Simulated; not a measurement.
**Single-point calculation, with input and output: TlF**

TlF (Pma2, 8 atoms in the cell), computed with DFT PBE, scalar-relativistic, plane waves, PAW, no spin polarisation.

The structure derives from an entry of the Crystallography Open Database. Figures and captions count atoms from 1; the log counts them from 0 in places.

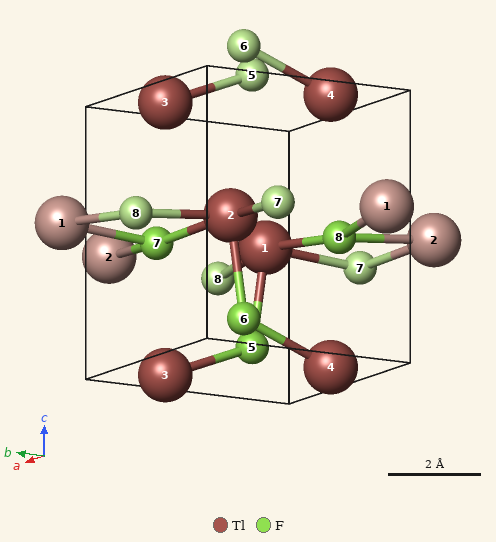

The structure (ball-and-stick view of the cell of the calculation, seen at an oblique angle; neighbours outside the cell are drawn fainter; atoms are numbered from 1 in the order of the input). An atom can appear more than once, as a periodic image.

### Input
```yaml
crystal:
  lattice:
    - [5.1848005051, 0.0, 0.0]
    - [0.0, 5.1916005057, 0.0]
    - [0.0, 0.0, 6.098000594]
  atoms:
    - { symbol: Tl, position: [0.75, 0.2652, 0.5123] }
    - { symbol: Tl, position: [0.25, 0.7348, 0.5123] }
    - { symbol: Tl, position: [0.75, 0.7575, 0.0] }
    - { symbol: Tl, position: [0.25, 0.2425, 0.0] }
    - { symbol: F, position: [0.75, 0.33, 0.14] }
    - { symbol: F, position: [0.25, 0.67, 0.14] }
    - { symbol: F, position: [0.75, 0.8, 0.48] }
    - { symbol: F, position: [0.25, 0.2, 0.48] }
basis:
  ecutwfc: 420
kpoints:
  mp_grid: { grid: [4, 4, 4] }
hamiltonian:
  xc: pbe
scf:
  occupations: { method: gaussian, width: 0.1 }
output:
  forces: true
  stress: true
  eigenvalues: true
```

Run as:
```bash
dft run input.yaml --threads 4 --pin off --max-ram 10240MiB --backend cpu --events-out ev --progress --plain --runs-dir out
```

### Log
```
Engine: dft, aarch64-unknown-linux-gnu
Pseudopotentials: kind: paw
Pseudopotential: Tl, paw, valence charge 13, recommended cutoff 420 eV (normal), Tl.paw
Pseudopotential: F, paw, valence charge 7, recommended cutoff 420 eV (normal), F.paw
Functional definition: PBE
  parameter kappa = 0.804
  parameter beta = 0.06672455060314922
  exchange = pbe_x(kappa = kappa, mu = beta*pi^2/3)
  correlation = pbe_c(beta = beta)
Crystal: 8 atoms, lattice volume = 164.142 Å³
Basis set: ecut = 420 eV, 3189 PW (Γ), exchange–correlation on 72×72×90 points (8 copies of the dense FFT grid, shifted against one another)
Bands: 48, of which v1, the nominal top of the filled ones, is band 40 counted from 1 (39 counted from 0)
Symmetry: 4 space group operations
Space group: Pma2 (ITA 28), of the structure as read, at distance tolerance 5.5e-5 Å
k-points: 27 of 64 (time reversal used)
Non-local potential: Tl, projectors of the file, l = 0: 2, l = 1: 2, l = 2: 2, l = 3: 1
Non-local potential: F, projectors of the file, l = 0: 2, l = 1: 2, l = 2: 1
PAW form: soft (Blöchl's): semilocal exchange-correlation on the pseudo side does not see the compensation charge
PAW one-centre angular grid: Tl, 590 points (default); XC on 64 Gauss nodes
PAW one-centre angular grid: F, 110 points (default); XC on 64 Gauss nodes
Initial density: superposition of atomic densities (neutral atoms: chi_scale 0, normalization atom), corrected by the library's trained network
Initial wavefunctions: pseudopotential atomic-orbital guess
Functional: x = pbe(κ = 0.804, μ = 0.2195149727645171), c = pbe(β = 0.06672455060314922)
SCF iter   1: F=—  HF=-49011.935252 eV  |F-HF|=—  |Δ(HF+E_count)|=         —  Δρ=1.35e-3  dr2=2.63e-3  ethr=1.77e-3  ⟨swp⟩=5.9  Hψ=4540  notcnv=0
preconditioner: auto → Resta (q_TF=auto, 2.420 Å⁻¹)  ε∞=4.8  [insulator: Δε(μ)=1.756 eV  Ē_g=13.341 eV  σ=0.100 eV  W_gap=1.00  n_scr=36 (ndim 8)  ℏωp=25.9 eV  f_vac=0.013  D(μ)=0.00/eV (n_scr^D=0)  ε∞_Penn≈4.8]
SCF iter   2: F=—  HF=-49011.939827 eV  |F-HF|=—  |Δ(HF+E_count)|=   4.58e-3  Δρ=7.41e-4  dr2=7.97e-4  ethr=3.28e-6  ⟨swp⟩=2.3  Hψ=2587  notcnv=0
SCF iter   3: F=—  HF=-49011.940228 eV  |F-HF|=—  |Δ(HF+E_count)|=   4.00e-4  Δρ=5.24e-4  dr2=2.92e-4  ethr=9.96e-7  ⟨swp⟩=2.0  Hψ=2297  notcnv=0
automatic band count: iteration 3 solves 47 bands in place of 48: the levels show a gap, and the empty bands left out lie too high to hold charge; the band table lists the bands solved (type scf.n_extra_bands for more)
SCF iter   4: F=—  HF=-49011.940176 eV  |F-HF|=—  |Δ(HF+E_count)|=   5.18e-5  Δρ=1.04e-4  dr2=2.74e-5  ethr=3.66e-7  ⟨swp⟩=2.0  Hψ=2297  notcnv=0
SCF iter   5: F=—  HF=-49011.940281 eV  |F-HF|=—  |Δ(HF+E_count)|=   1.05e-4  Δρ=3.72e-5  dr2=2.80e-6  ethr=3.42e-8  ⟨swp⟩=2.0  Hψ=1919  notcnv=0
SCF iter   6: F=—  HF=-49011.940282 eV  |F-HF|=—  |Δ(HF+E_count)|=   1.09e-6  Δρ=1.57e-5  dr2=4.03e-7  ethr=3.50e-9  ⟨swp⟩=2.3  Hψ=1977  notcnv=0
SCF iter   7: F=—  HF=-49011.940282 eV  |F-HF|=—  |Δ(HF+E_count)|=   3.53e-7  Δρ=1.34e-5  dr2=1.97e-7  ethr=1.25e-10  ⟨swp⟩=7.6  Hψ=5542  notcnv=0
SCF iter   8: F=-49011.940282 eV  HF=-49011.940282 eV  |F-HF|=3.29e-9  |Δ(HF+E_count)|=   2.68e-8  Δρ=3.68e-6  dr2=1.90e-8  ethr=1.25e-10  ⟨swp⟩=4.2  Hψ=4049  notcnv=0
SCF 1 converged in 8 iterations: F = -49011.940282 eV  dr2 = 1.90e-8
  greatest PAW one-centre occupation: 0.971 electrons in one spin orbital (limit 2), on the Tl atom at site 0 (counted from 0), in its partial waves of l = 2
SCF converged after 8 iterations
Free energy (F): -49011.940282 eV
Harris-Foulkes:  -49011.940282 eV  (|F-HF|=3.29e-9)
Internal energy: -49011.940282 eV  (E = F + TS)
E sigma→0 (E₀):  -49011.940282 eV
Fermi energy:    7.321117 eV
--- Per-component energies (eV) ---
  E_band       = -153.013311
  E_kinetic    = 2160.092222
  E_local      = -6239.636768  (includes V_loc(G=0)·N_el)
  E_nonlocal   = 1566.543038
  E_hartree    = 2343.404177
  E_xc         = -1245.639382
  E_vxc        = -980.839150  (∫ρ·V_xc dr)
  E_paw        = -41452.974601  (= ΣΔE_a)
  E_vpaw       = -1345.989025  (= ΣTr[D̂ρ^β])
  E_aug_tail   = 0.008343  (compensation charges beyond the density's cutoff)
  E_ewald      = -6143.737311
  E_smearing   = -0.000000  (= −TS)
  E_closure    = -0.000000  (closes the sum)
  Σ components = -49011.940282   (vs F -49011.940282, Δ=0.00e0)
--- Forces (eV/Å), atoms counted from 1 ---
  atom   1  Tl     0.00000000     0.25325646     1.32334278
  atom   2  Tl     0.00000000    -0.25325646     1.32334278
  atom   3  Tl     0.00000000     0.46440489    -0.14917111
  atom   4  Tl     0.00000000    -0.46440489    -0.14917111
  atom   5  F      0.00000000    -0.44111785    -0.64801509
  atom   6  F      0.00000000     0.44111785    -0.64801509
  atom   7  F      0.00000000    -0.10423823    -0.52608105
  atom   8  F      0.00000000     0.10423823    -0.52608105
  max |Σ_I F_I| component: 1.51e-4 eV/Å
--- Stress (GPa, compression-positive) ---
        5.130101       0.000000       0.000000
        0.000000       8.743968       0.000000
        0.000000       0.000000       4.886545
  P = ⅓ Tr σ = 6.2535 GPa (62.535 kbar)
--- Band table (eV; the first three rows and the last of 27) ---
  k-point 0: bands = ["-15.9180", "-15.7892", "-15.0250", "-14.9384", "-3.8681", "-3.7131", "-3.7053", "-3.6871", "-3.6714", "-3.5817", "-3.5724", "-3.5364", "-3.4881", "-3.3879", "-3.0656", "-2.8936", "-2.8835", "-2.8725", "-2.8233", "-2.7916", "-2.7773", "-2.7154", "-2.6761", "-2.5830", "0.8142", "1.4810", "1.7968", "1.9465", "2.1459", "2.4311", "2.8275", "2.9047", "2.9459", "2.9708", "3.1980", "3.4791", "3.5195", "4.5365", "4.9399", "5.4463", "9.2875", "9.8221", "10.2315", "12.5668", "12.5687", "12.9873", "13.4537"]
  k-point 1: bands = ["-15.9170", "-15.7886", "-15.0246", "-14.9376", "-3.8675", "-3.7065", "-3.7019", "-3.6885", "-3.6829", "-3.5779", "-3.5760", "-3.5365", "-3.4982", "-3.3878", "-3.0666", "-2.9140", "-2.9041", "-2.8884", "-2.8187", "-2.7987", "-2.7854", "-2.7164", "-2.6752", "-2.5830", "0.5261", "1.7767", "1.7913", "2.0127", "2.1826", "2.3505", "2.7836", "2.8596", "2.9620", "3.1839", "3.2224", "3.4730", "3.4806", "4.8212", "4.8397", "5.5997", "9.3782", "9.7759", "10.3895", "12.1786", "12.3609", "12.6429", "12.9617"]
  k-point 2: bands = ["-15.9159", "-15.7880", "-15.0242", "-14.9368", "-3.8668", "-3.7189", "-3.6958", "-3.6901", "-3.6779", "-3.5787", "-3.5740", "-3.5367", "-3.5076", "-3.3876", "-3.0676", "-2.9269", "-2.9251", "-2.9126", "-2.8129", "-2.8059", "-2.7950", "-2.7172", "-2.6743", "-2.5830", "0.3548", "1.7568", "1.9476", "2.0880", "2.2432", "2.2776", "2.7304", "2.7890", "2.9788", "3.1902", "3.4457", "3.4665", "3.6407", "4.5597", "5.1256", "5.7607", "9.6377", "9.7282", "10.4746", "11.7998", "12.1975", "12.5240", "12.5366"]
  k-point 26: bands = ["-15.8403", "-15.8403", "-14.9511", "-14.9511", "-3.7898", "-3.7898", "-3.7000", "-3.7000", "-3.6310", "-3.6310", "-3.5528", "-3.5528", "-3.5120", "-3.5120", "-3.0828", "-3.0828", "-2.9484", "-2.9484", "-2.9354", "-2.9354", "-2.7848", "-2.7848", "-2.7524", "-2.7524", "0.5031", "0.5031", "0.9009", "0.9009", "3.0995", "3.0995", "3.1745", "3.1745", "3.5620", "3.5620", "3.9892", "3.9892", "4.9519", "4.9519", "6.4450", "6.4450", "8.1972", "8.1972", "9.1434", "9.1434", "13.3229", "13.3229", "14.0938"]
```

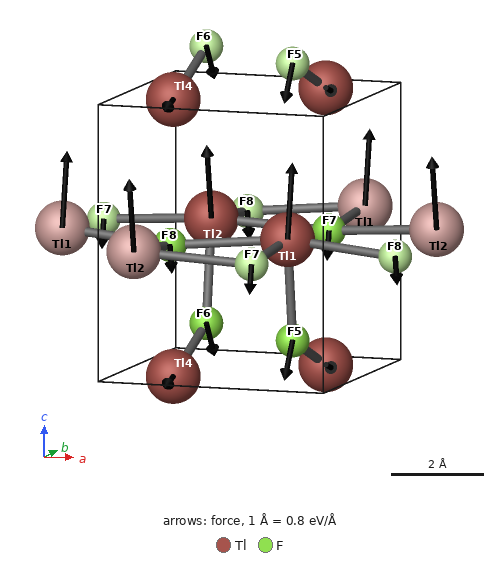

Forces on the atoms as black arrows (ball-and-stick view of the cell of the calculation, seen slightly off an axis; neighbours outside the cell are drawn fainter; atoms are numbered from 1 in the order of the input). The largest act on Tl1, Tl2 (1.35 eV/Å); F5, F6 (0.78 eV/Å); F7, F8 (0.54 eV/Å); Tl3, Tl4 (0.49 eV/Å). The geometry is not a stationary point of this energy.

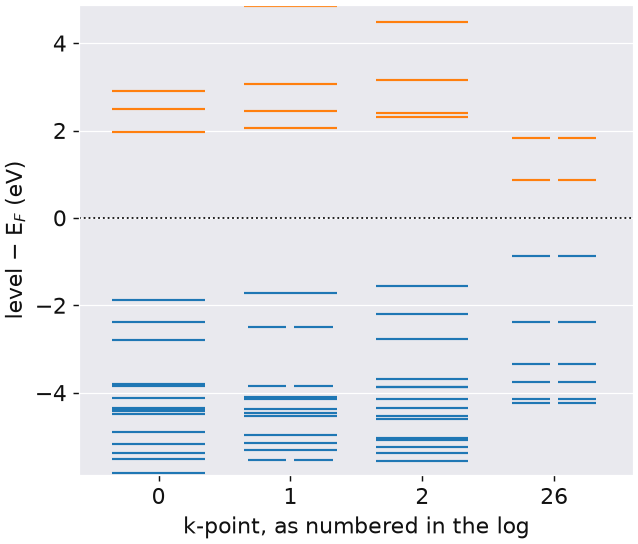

Kohn–Sham levels near the Fermi level (dotted) at the few k-points that the log prints; levels within 0.02 eV of each other stand side by side. Among these points the highest filled and lowest empty levels are 1.75 eV apart, which is the gap on the mesh.

### Results in brief

| quantity | value |
| --- | --- |
| outcome | converged |
| space group (tolerance 0.01 Å) | Pma2 (28) |
| electrons treated | 80 |
| free energy | −49011.9403 eV |
| Fermi energy | 7.321 eV |
| gap on the k-point mesh | 1.75 eV |
| pressure | 6.25 GPa |
| largest force (length of the vector) | 1.347 eV/Å |
| hardware | 4 threads of Arm Neoverse V1, 24 GiB of memory available, shared host |
| wall time | 5.1 s (CPU time 20 s) |
| peak memory | 0.5 GiB |

Spin–orbit coupling is left out, which matters for Tl.
